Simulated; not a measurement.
# KPF6 (R-3): V_F, q = −1

How does the lattice of KPF6 (R-3) respond to V_F at charge −1, and which states lie at the filling edge? The model is a cell of 64 host atoms with 1 F taken out.

Calculated with an electronic-structure code; plane-wave PAW DFT, PBEsol; relaxation and single points of a defect supercell at fixed charge in a uniform background.

## Step 1: The structure

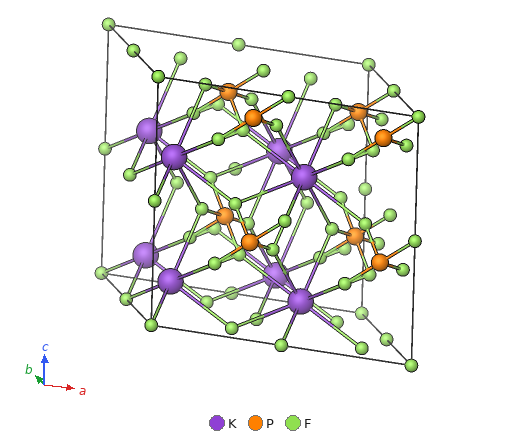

The starting structure, seen slightly off an axis (potassium purple, phosphorus orange, fluorine green). Bonds to atoms that aren't drawn are left out. Some periodic images of atoms are drawn too.

The cell holds 63 atoms: 8 K, 8 P and 47 F. Cell: a = 9.665 Å, b = 9.665 Å, c = 9.665 Å, α = 98.2°, β = 98.2°, γ = 98.2°. It derives from KPF6 (space group R-3). Nearest the centre at fractional (0.624, 0.463, 0.613): P57 at 1.63 Å, F32 at 2.29 Å, F51 at 2.29 Å, F14 at 2.31 Å, F37 at 2.31 Å, K41 at 2.91 Å, K56 at 2.91 Å, F44 at 2.94 Å. The cell carries charge −1.

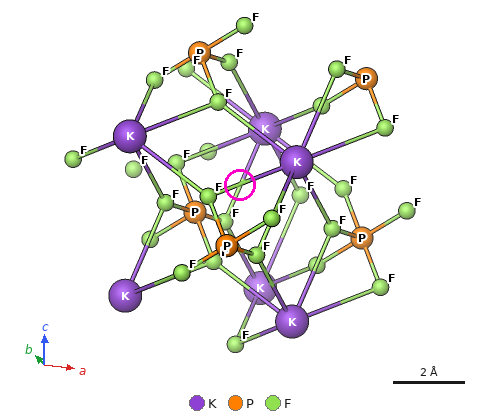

The atoms within 5 Å of the centre. A ring marks the centre wherever it is empty. Bonds to atoms that aren't drawn are left out.

As a file:

```xyz
63
Lattice="7.3059 4.2181 4.7174 -7.3059 4.2181 4.7174 0.0000 -8.4361 4.7174" Properties=species:S:1:pos:R:3 pbc="T T T"
K     0.0000    0.0000    3.5380
P     0.0000    0.0000    0.0000
F    -2.4695    1.5192    3.3042
F    -0.0809   -2.8983    3.3042
F    -2.5505   -1.3791    3.7719
F     0.0809    2.8983    3.7719
F     2.4695   -1.5192    3.7719
F     2.5505    1.3791    3.3042
K     0.0000   -4.2181    5.8967
P     0.0000   -4.2181    2.3587
F    -2.4695   -2.6988    5.6629
F    -0.0809   -7.1163    5.6629
F    -2.5505   -5.5971    6.1306
F     0.0809   -1.3198    6.1306
F     2.4695   -5.7373    6.1306
F     2.5505   -2.8390    5.6629
K    -3.6529    2.1090    5.8967
P    -3.6529    2.1090    2.3587
F    -6.1225    3.6283    5.6629
F    -3.7339   -0.7893    5.6629
F    -6.2034    0.7300    6.1306
F    -3.5720    5.0073    6.1306
F    -1.1834    0.5898    6.1306
F    -1.1025    3.4881    5.6629
K    -3.6529   -2.1090    8.2554
P    -3.6529   -2.1090    4.7174
F    -6.1225   -0.5898    8.0216
F    -3.7339   -5.0073    8.0216
F    -6.2034   -3.4881    8.4893
F    -3.5720    0.7893    8.4893
F    -1.1834   -3.6283    8.4893
F    -1.1025   -0.7300    8.0216
K     3.6529    2.1090    5.8967
P     3.6529    2.1090    2.3587
F     1.1834    3.6283    5.6629
F     3.5720   -0.7893    5.6629
F     1.1025    0.7300    6.1306
F     3.7339    5.0073    6.1306
F     6.1225    0.5898    6.1306
F     6.2034    3.4881    5.6629
K     3.6529   -2.1090    8.2554
P     3.6529   -2.1090    4.7174
F     3.5720   -5.0073    8.0216
F     1.1025   -3.4881    8.4893
F     3.7339    0.7893    8.4893
F     6.1225   -3.6283    8.4893
F     6.2034   -0.7300    8.0216
K     0.0000    4.2181    8.2554
P     0.0000    4.2181    4.7174
F    -2.4695    5.7373    8.0216
F    -0.0809    1.3198    8.0216
F    -2.5505    2.8390    8.4893
F     0.0809    7.1163    8.4893
F     2.4695    2.6988    8.4893
F     2.5505    5.5971    8.0216
K     0.0000    0.0000   10.6141
P     0.0000    0.0000    7.0761
F    -2.4695    1.5192   10.3803
F    -0.0809   -2.8983   10.3803
F    -2.5505   -1.3791   10.8480
F     0.0809    2.8983   10.8480
F     2.4695   -1.5192   10.8480
F     2.5505    1.3791   10.3803
```

Screening for the image-charge correction: ε∞ = (1.88, 1.88, 1.92), ε0 = (7.64, 7.64, 5.17), computed on the host (DFPT, PBEsol).

The cell's shortest repeat is 9.7 Å.

## Step 2: Relaxation, PBEsol

The atoms start from small random displacements. Forces are taken at one point at (¼, ¼, ¼). The cell holds 1 electron more than the neutral one, with a uniform background that keeps it neutral on the whole.

qm1.relax/input.yaml reads:

```yaml
crystal:
  lattice:
    - [3.65294278, 2.1090275, 2.35869553]
    - [-3.65294278, 2.1090275, 2.35869553]
    - [0.0, -4.218055, 2.35869553]
  atoms:
    - { symbol: K, position: [0.5, 0.5, 0.5] }
    - { symbol: P, position: [0.0, 0.0, 0.0] }
    - { symbol: F, position: [0.24899503, 0.92503078, 0.22683984] }
    - { symbol: F, position: [0.22683984, 0.24899503, 0.92503078] }
    - { symbol: F, position: [0.07496922, 0.77316016, 0.75100497] }
    - { symbol: F, position: [0.77316016, 0.75100497, 0.07496922] }
    - { symbol: F, position: [0.75100497, 0.07496922, 0.77316016] }
    - { symbol: F, position: [0.92503078, 0.22683984, 0.24899503] }
  supercell: [2, 2, 2]
  defects: [{ vacancy: 42 }]
total_charge: -1
basis:
  ecutwfc: 420
  xc_grid: 2
hamiltonian:
  xc: pbesol
kpoints:
  mp_grid: { grid: [1, 1, 1], shift: [0.25, 0.25, 0.25] }
scf:
  occupations: { method: fixed }
  max_iter: 80
output:
  forces: true
  charged_corrections: { epsilon: [1.88, 1.88, 1.92], static_epsilon: [7.64, 7.64, 5.17] }
relax:
  f_tol: 0.02
  max_steps: 80
  random_displacement: { seed: 2102 }
checkpoint:
  write: "../qm1.relax.run"
  compress: false
  write_wavefunctions: true
  write_every: 100000
```

Run with:

```
$ dft run input.yaml --threads 4 --pin off --max-ram 6594MiB --backend cpu --events-out ev --progress --plain --runs-dir out
```

Numbers of over 12 decimals in the logs are rounded to 6 here.

Log:

```text
[... repeated set-up lines and file paths are left out, and long positions are rounded to six places ...]
Engine: dft, aarch64-unknown-linux-gnu
Pseudopotentials: kind: paw
Pseudopotential: K, paw, valence charge 9, recommended cutoff 420 eV (normal), K.paw
Pseudopotential: P, paw, valence charge 5, recommended cutoff 420 eV (normal), P.paw
Pseudopotential: F, paw, valence charge 7, recommended cutoff 420 eV (normal), F.paw
Functional definition: PBEsol
  exchange = pbesol_x
  correlation = pbesol_c
Crystal: 63 atoms, lattice volume = 872.244 Å³
Basis set: ecut = 420 eV, 17013 PW (Γ), exchange–correlation on 144×144×144 points (8 copies of the dense FFT grid, shifted against one another)
Bands: 284, of which v1, the nominal top of the filled ones, is band 221 counted from 1 (220 counted from 0)
Symmetry: 1 space group operations
k-points: 1
Non-local potential: K, projectors of the file, l = 0: 3, l = 1: 2, l = 2: 2
Non-local potential: P, projectors of the file, l = 0: 2, l = 1: 2, l = 2: 2
Non-local potential: F, projectors of the file, l = 0: 2, l = 1: 2, l = 2: 1
PAW form: soft (Blöchl's): semilocal exchange-correlation on the pseudo side does not see the compensation charge
PAW frozen core: K, regenerated for the run's functional, and the local potential with it (the file was generated under x = pbe(κ = 0.804, μ = 0.219515), c = pbe(β = 0.066725))
PAW frozen core: P, regenerated for the run's functional, and the local potential with it (the file was generated under x = pbe(κ = 0.804, μ = 0.219515), c = pbe(β = 0.066725))
PAW frozen core: F, regenerated for the run's functional, and the local potential with it (the file was generated under x = pbe(κ = 0.804, μ = 0.219515), c = pbe(β = 0.066725))
PAW one-centre angular grid: K, 110 points (default); XC on 64 Gauss nodes
PAW one-centre angular grid: P, 110 points (default); XC on 64 Gauss nodes
PAW one-centre angular grid: F, 110 points (default); XC on 64 Gauss nodes
Initial density: superposition of atomic densities (neutral atoms scaled as one to the charged cell's electrons: chi_scale 0, normalization atom), corrected by the library's trained network
Initial wavefunctions: pseudopotential atomic-orbital guess
Functional: x = pbesol(κ = 0.804, μ = 0.123457), c = pbesol(β = 0.046)
SCF iter   1: F=—  HF=-55708.976343 eV  |F-HF|=—  |Δ(HF+E_count)|=         —  Δρ=2.47e-2  dr2=7.32e0  ethr=1.77e-3  ⟨swp⟩=6.0  Hψ=1051  notcnv=0  defer=61
preconditioner: auto → Resta (q_TF=auto, 2.436 Å⁻¹)  ε∞=2.8  [insulator: Δε(μ)=4.242 eV  Ē_g=19.427 eV  n_scr=212 (ndim 8)  ℏωp=26.2 eV  f_vac=0.184  ε∞_Penn≈2.8]
SCF iter   2: F=—  HF=-55706.617890 eV  |F-HF|=—  |Δ(HF+E_count)|=    2.36e0  Δρ=7.71e-3  dr2=1.47e0  ethr=1.65e-3  ⟨swp⟩=3.0  Hψ=415  notcnv=0  defer=61
SCF iter   3: F=—  HF=-55706.107056 eV  |F-HF|=—  |Δ(HF+E_count)|=   5.11e-1  Δρ=3.83e-3  dr2=2.30e-1  ethr=3.33e-4  ⟨swp⟩=3.0  Hψ=435  notcnv=0  defer=61
SCF iter   4: F=—  HF=-55706.050399 eV  |F-HF|=—  |Δ(HF+E_count)|=   5.67e-2  Δρ=1.93e-3  dr2=4.94e-2  ethr=5.21e-5  ⟨swp⟩=3.0  Hψ=376  notcnv=0  defer=61
SCF iter   5: F=—  HF=-55706.049874 eV  |F-HF|=—  |Δ(HF+E_count)|=   5.25e-4  Δρ=1.16e-3  dr2=1.89e-2  ethr=1.12e-5  ⟨swp⟩=3.0  Hψ=426  notcnv=0  defer=61
SCF iter   6: F=—  HF=-55706.045781 eV  |F-HF|=—  |Δ(HF+E_count)|=   4.09e-3  Δρ=3.71e-4  dr2=9.26e-4  ethr=4.29e-6  ⟨swp⟩=3.0  Hψ=408  notcnv=0  defer=61
SCF iter   7: F=—  HF=-55706.047932 eV  |F-HF|=—  |Δ(HF+E_count)|=   2.15e-3  Δρ=1.83e-4  dr2=7.25e-4  ethr=2.10e-7  ⟨swp⟩=3.0  Hψ=493  notcnv=0  defer=61
SCF iter   8: F=—  HF=-55706.047853 eV  |F-HF|=—  |Δ(HF+E_count)|=   7.97e-5  Δρ=6.94e-5  dr2=6.77e-5  ethr=1.64e-7  ⟨swp⟩=3.0  Hψ=364  notcnv=0  defer=61
SCF iter   9: F=-55706.047853 eV  HF=-55706.047854 eV  |F-HF|=1.78e-6  |Δ(HF+E_count)|=   1.68e-6  Δρ=3.05e-5  dr2=6.38e-6  ethr=2.26e-9  ⟨swp⟩=4.0  Hψ=977  notcnv=0
SCF 1 converged in 9 iterations: F = -55706.047853 eV  dr2 = 6.38e-6
  greatest PAW one-centre occupation: 0.986 electrons in one spin orbital (limit 2), on the K atom at site 55 (counted from 0), in its partial waves of l = 0
relax step   1: F+E_penalty+E_count = -55706.04785257 eV  Δ(F+E_penalty+E_count) = +0.000e0 eV  max|allowed force component| = 5.305e0 eV/Å  Δτ_max = 0.0000 Å  (9 SCF iters, dr2 threshold 1.00e-5 eV, accepted)
[... the SCF cycles and remarks between the steps are left out from here to the last step ...]
relax step   2: F+E_penalty+E_count = -55708.03357293 eV  Δ(F+E_penalty+E_count) = -1.986e0 eV  max|allowed force component| = 3.882e0 eV/Å  Δτ_max = 0.1976 Å  (7 SCF iters, dr2 threshold 1.00e-4 eV, accepted)
relax step   3: F+E_penalty+E_count = -55709.49533670 eV  Δ(F+E_penalty+E_count) = -1.462e0 eV  max|allowed force component| = 1.438e0 eV/Å  Δτ_max = 0.1943 Å  (7 SCF iters, dr2 threshold 1.00e-4 eV, accepted)
relax step   4: F+E_penalty+E_count = -55709.72645769 eV  Δ(F+E_penalty+E_count) = -2.311e-1 eV  max|allowed force component| = 4.030e-1 eV/Å  Δτ_max = 0.1090 Å  (6 SCF iters, dr2 threshold 1.00e-4 eV, accepted)
relax step   5: F+E_penalty+E_count = -55709.75963729 eV  Δ(F+E_penalty+E_count) = -3.318e-2 eV  max|allowed force component| = 3.002e-1 eV/Å  Δτ_max = 0.0504 Å  (6 SCF iters, dr2 threshold 1.28e-5 eV, accepted)
relax step   6: F+E_penalty+E_count = -55709.73910541 eV  Δ(F+E_penalty+E_count) = +2.053e-2 eV  max|allowed force component| = 2.134e-1 eV/Å  Δτ_max = 0.1908 Å  (7 SCF iters, dr2 threshold 7.08e-6 eV, rejected (line search))
relax step   7: F+E_penalty+E_count = -55709.78055625 eV  Δ(F+E_penalty+E_count) = -2.092e-2 eV  max|allowed force component| = 6.955e-2 eV/Å  Δτ_max = 0.0736 Å  (9 SCF iters, accepted)
relax step   8: F+E_penalty+E_count = -55709.78307652 eV  Δ(F+E_penalty+E_count) = -2.520e-3 eV  max|allowed force component| = 5.506e-2 eV/Å  Δτ_max = 0.0265 Å  (7 SCF iters, accepted)
relax step   9: F+E_penalty+E_count = -55709.78427882 eV  Δ(F+E_penalty+E_count) = -1.202e-3 eV  max|allowed force component| = 3.508e-2 eV/Å  Δτ_max = 0.0213 Å  (7 SCF iters, accepted)
relax step  10: F+E_penalty+E_count = -55709.78466289 eV  Δ(F+E_penalty+E_count) = -3.841e-4 eV  max|allowed force component| = 2.228e-2 eV/Å  Δτ_max = 0.0152 Å  (7 SCF iters, dr2 threshold 5.00e-7 eV, accepted)
SCF iter   1: F=—  HF=-55709.783342 eV  |F-HF|=—  |Δ(HF+E_count)|=         —  Δρ=1.35e-3  dr2=3.29e-3  ethr=8.08e-6  ⟨swp⟩=6.0  Hψ=705  notcnv=0  defer=61
SCF iter   2: F=—  HF=-55709.782979 eV  |F-HF|=—  |Δ(HF+E_count)|=   3.63e-4  Δρ=6.59e-4  dr2=6.79e-4  ethr=7.45e-7  ⟨swp⟩=2.0  Hψ=461  notcnv=0  defer=61
SCF iter   3: F=—  HF=-55709.783000 eV  |F-HF|=—  |Δ(HF+E_count)|=   2.08e-5  Δρ=9.50e-5  dr2=3.63e-5  ethr=1.54e-7  ⟨swp⟩=2.0  Hψ=395  notcnv=0  defer=61
SCF iter   4: F=—  HF=-55709.784857 eV  |F-HF|=—  |Δ(HF+E_count)|=   1.86e-3  Δρ=4.05e-5  dr2=8.71e-6  ethr=8.22e-9  ⟨swp⟩=3.0  Hψ=437  notcnv=0  defer=61
SCF iter   5: F=—  HF=-55709.784856 eV  |F-HF|=—  |Δ(HF+E_count)|=   1.23e-6  Δρ=9.80e-6  dr2=6.32e-7  ethr=1.97e-9  ⟨swp⟩=2.0  Hψ=410  notcnv=0  defer=61
SCF iter   6: F=—  HF=-55709.784856 eV  |F-HF|=—  |Δ(HF+E_count)|=   3.55e-7  Δρ=7.41e-6  dr2=3.11e-7  ethr=2.26e-11  ⟨swp⟩=6.0  Hψ=929  notcnv=0
SCF iter   7: F=-55709.784856 eV  HF=-55709.784856 eV  |F-HF|=7.68e-9  |Δ(HF+E_count)|=   3.15e-8  Δρ=1.26e-6  dr2=1.12e-8  ethr=2.26e-11  ⟨swp⟩=4.0  Hψ=977  notcnv=0
SCF 11 converged in 7 iterations: F = -55709.784856 eV  dr2 = 1.12e-8
relax step  11: F+E_penalty+E_count = -55709.78485589 eV  Δ(F+E_penalty+E_count) = -1.930e-4 eV  max|allowed force component| = 1.475e-2 eV/Å  Δτ_max = 0.0105 Å  (7 SCF iters, accepted)
NSCF: frozen V_eff on 1 k-points
the band table was solved once a step of the walk had ended and its energy, with any forces and stress, was formed, with the checks that follow a solve (1278 applications of the Hamiltonian). They found nothing against the state; [...]
SCF converged after 7 iterations
Free energy (F): -55709.784856 eV
Harris-Foulkes:  -55709.784856 eV  (|F-HF|=7.68e-9)
Internal energy: -55709.784856 eV  (E = F + TS)
E sigma→0 (E₀):  -55709.784856 eV
Fermi energy:    4.283118 eV
--- Per-component energies (eV) ---
  E_band       = -3431.474694
  E_kinetic    = 12407.186900
  E_local      = -37641.176074  (includes V_loc(G=0)·N_el)
  E_nonlocal   = 3803.284196
  E_hartree    = 13994.886748
  E_xc         = -5276.493842
  E_vxc        = -6594.437358  (∫ρ·V_xc dr)
  E_paw        = -19632.554963  (= ΣΔE_a)
  E_vpaw       = -3396.202219  (= ΣTr[D̂ρ^β])
  E_aug_tail   = 0.097142  (compensation charges beyond the density's cutoff)
  E_ewald      = -23368.241617
  E_core_change = 3.226654  (= ΣΔE_core)
  E_smearing   = -0.000000  (= −TS)
  E_closure    = 0.000000  (closes the sum)
  E_deformation_potential = -10.754480  (in the stress; not in F)
  Σ components = -55709.784856   (vs F -55709.784856, Δ=0.00e0)
--- Forces (eV/Å), atoms counted from 1 ---
  atom   1  K      0.00244520     0.00100802    -0.00203460
  atom   2  P     -0.01474874    -0.00068547    -0.00007161
  [... 11 atoms left out ...]
  atom  14  F     -0.00241814     0.00661058     0.00250376
  [... 17 atoms left out ...]
  atom  32  F     -0.00085868     0.00129808     0.00022165
  [... 4 atoms left out ...]
  atom  37  F     -0.00110921    -0.00356943     0.00166633
  [... 3 atoms left out ...]
  atom  41  K     -0.00066571    -0.00243659     0.00074058
  [... 2 atoms left out ...]
  atom  44  F     -0.00123627     0.00345585     0.00324118
  atom  45  F     -0.00252926    -0.00188926     0.00273127
  [... 5 atoms left out ...]
  atom  51  F      0.00244804     0.00018039     0.00196663
  [... 4 atoms left out ...]
  atom  56  K     -0.00146661    -0.00127508     0.00220618
  atom  57  P     -0.00203818    -0.00361165    -0.00432481
  [... 4 atoms left out ...]
  atom  62  F      0.00086702     0.00083203     0.00225886
  [... 1 atom left out ...]
  max |Σ_I F_I| component: 4.58e-5 eV/Å
--- Charged-cell corrections in eV (Makov–Payne, q = -1.000 e, ε = [7.640, 7.640, 5.170]) ---
  F (periodic)     = -55709.784856  (uncorrected; the corrections below are reported, never added to it)
  E_corr1          = +0.318792  (monopole, q²α_M/2ε̄L, of the cell on which ε is isotropic)
  F Makov-Payne    = -55709.466064  (F + E_corr1; no measured alignment; for a localised charge, not one spread in a band: unchecked)
  no potential alignment in this run, which stands beside a crystal: run the host's input off dft write-host-input, and read the two finished runs by dft place-levels (neither reads a slab, a wire or a sheet, whose cell leaves a vacuum)
--- Band table (eV) ---
  k-point 0: bands = ["-25.4872", "-25.4110", "-25.1036", "-25.1023", [... 276 left out ...] "13.3685", "13.4299", "13.4390", "13.4687"]
--- Relaxed structure (11 steps of the walk, 10 accepted, 0 SCFs on fresh bases) ---
  F+E_penalty+E_count = -55709.78485589 eV   max|allowed force component| = 1.475e-2 eV/Å
  atoms:
    - { symbol: K, position: [0.260961, 0.262802, 0.261192] }
    - { symbol: P, position: [-0.000777, -0.003276, 0.000525] }
    [... 11 atoms left out ...]
    - { symbol: F, position: [0.358239, 0.365726, 0.529498] }
    [... 17 atoms left out ...]
    - { symbol: F, position: [0.462091, 0.629167, 0.641717] }
    [... 4 atoms left out ...]
    - { symbol: F, position: [0.528717, 0.376141, 0.349001] }
    [... 3 atoms left out ...]
    - { symbol: K, position: [0.753159, 0.247147, 0.754492] }
    [... 2 atoms left out ...]
    - { symbol: F, position: [0.543418, 0.396513, 0.862570] }
    - { symbol: F, position: [0.868906, 0.385767, 0.542010] }
    [... 5 atoms left out ...]
    - { symbol: F, position: [0.631350, 0.640019, 0.462461] }
    [... 4 atoms left out ...]
    - { symbol: K, position: [0.732506, 0.745540, 0.734440] }
    - { symbol: P, position: [0.509530, 0.495435, 0.508778] }
    [... 4 atoms left out ...]
    - { symbol: F, position: [0.877191, 0.531934, 0.887351] }
    [... 1 atom left out ...]
```

Elapsed: 1.7 min, on 4 threads of Arm Neoverse V2, shared host; peak memory 1.6 GiB.

Relaxation path:

```csv
step,energy less that of the first step (eV),largest force component (eV/Å)
1,0.0000,5.3050
2,-1.9857,3.8823
3,-3.4475,1.4378
4,-3.6786,0.4030
5,-3.7118,0.3002
6,-3.6913,0.2134
7,-3.7327,0.0695
8,-3.7352,0.0551
9,-3.7364,0.0351
10,-3.7368,0.0223
11,-3.7370,0.0147
```

Relaxation step 6 was tried and not accepted.

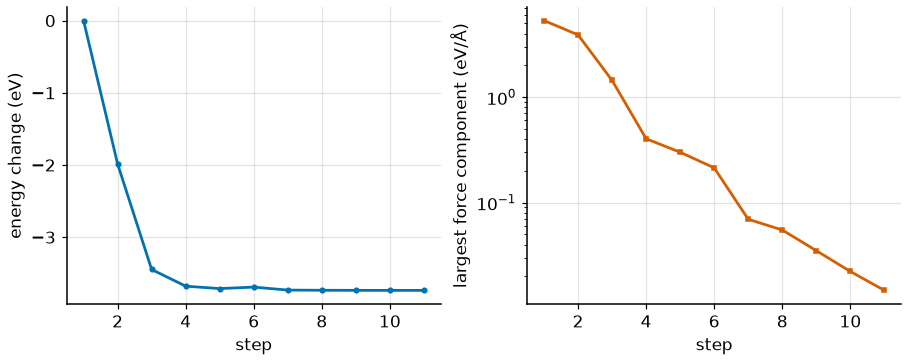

Energy and largest force along the relaxation.

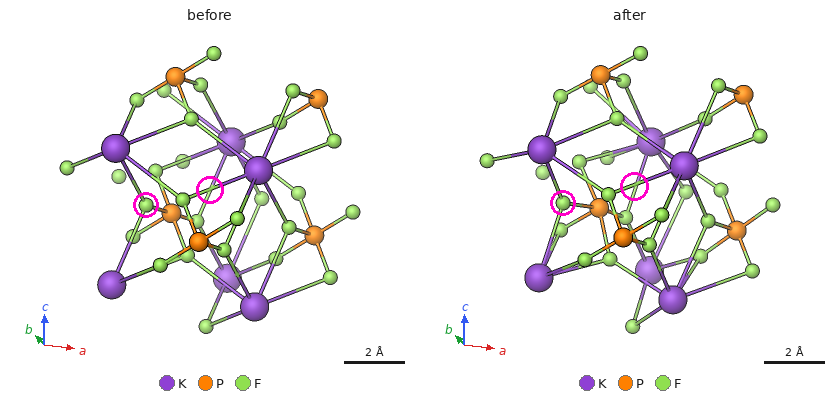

Before and after: the atoms that start within 5 Å of the centre. F14, which moves most, is ringed if it is among them. A ring with no atom in it marks the empty centre. Bonds to atoms that aren't drawn are left out.

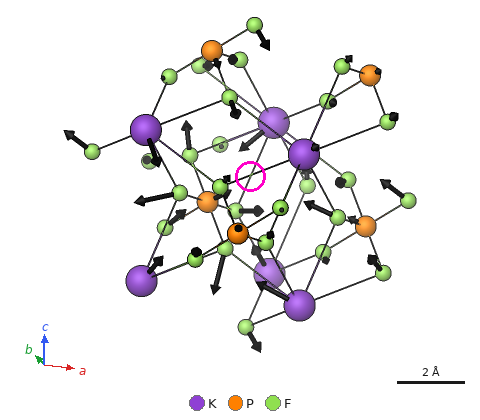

Displacements in the relaxation from the typed sites near the centre, exaggerated, the mean shift taken out; the longest in the cell stands for 0.27 Å. A ring marks the centre wherever it is empty. Bonds to atoms that aren't drawn are left out.

The atoms that moved most (Å, from the sites as typed, ahead of the random displacement, the mean shift of all atoms taken out):

```csv
atom,dx,dy,dz,length
F14,-0.127,-0.091,-0.218,0.268
F37,0.020,0.145,-0.216,0.261
K33,-0.218,-0.099,-0.014,0.240
K9,-0.001,0.239,-0.011,0.239
F51,0.026,0.144,0.157,0.215
F45,-0.196,-0.067,-0.014,0.207
F32,-0.110,-0.078,0.153,0.204
K56,-0.087,0.041,-0.177,0.202
```

The largest force component ends at 0.0147 eV/Å, within the tolerance of 0.02 eV/Å. The energy fell by 3.74 eV, counted from the randomly displaced start.

The atoms nearest to the centre after the run:

```csv
atom,distance (Å)
P57,1.494
F51,2.405
F32,2.419
F37,2.565
F14,2.580
F45,2.725
F44,2.767
K56,2.804
```

(Part 1 of 2 ends here.)

[Logs are printed without paths, hosts, clocks, repeated set-up lines and the standing remarks that a program may print on its own settings, such as how far it seeks lower states.]

[Hosts, paths, dates, database ids (printed as entryN), source tags and the programs' standing remarks are cut or masked in the printed files.]

[A defect's name tells the site on which it was built; relaxed atoms can leave that site.]

[For some hosts the program warned that the k-mesh of the response run may be too coarse for force constants and the static dielectric constant; such warnings are not shown here.]
